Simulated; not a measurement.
# Magnons of Fe₃Ge

Fe₃Ge, cubic, space group Pm3̄m (No. 221); a = 3.661 Å. Magnons computed with PBEsol, from exchange couplings between the atomic moments.

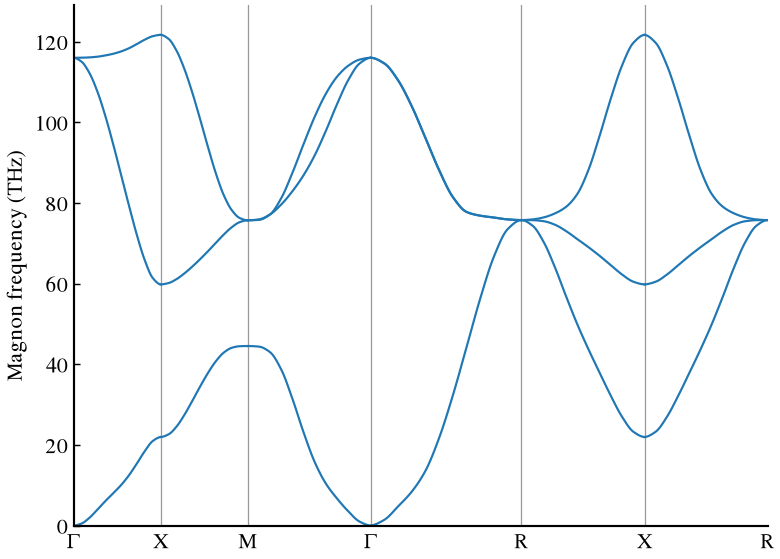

The order computed is ferromagnetic, with moments of 2.22 μB on Fe. It is the lowest of the few orders that were tried for this material, which needn't be the order found in nature. Three branches, one for each magnetic atom of the cell, reach up to 121.72 THz, at X. From Γ towards X the energy starts as the square of the wavevector, as it should in a ferromagnet. Spin–orbit coupling, which would open a small gap at Γ, and the damping by electron–hole excitations are left out. In a metal that damping can wash out the upper part of the spectrum.

The run says nothing on whether this crystal structure is the stable one.

Cost of the run (SCF, exchange couplings and bands, from a saved state, PBEsol, spin-polarised, Fe3Ge, 4 atoms, k-mesh 12×12×12, cutoff 420 eV): 9.3 min of wall time on 4 threads of Intel Xeon Platinum 8488C (Sapphire Rapids), shared host. The earlier runs whose files it reads are not counted.
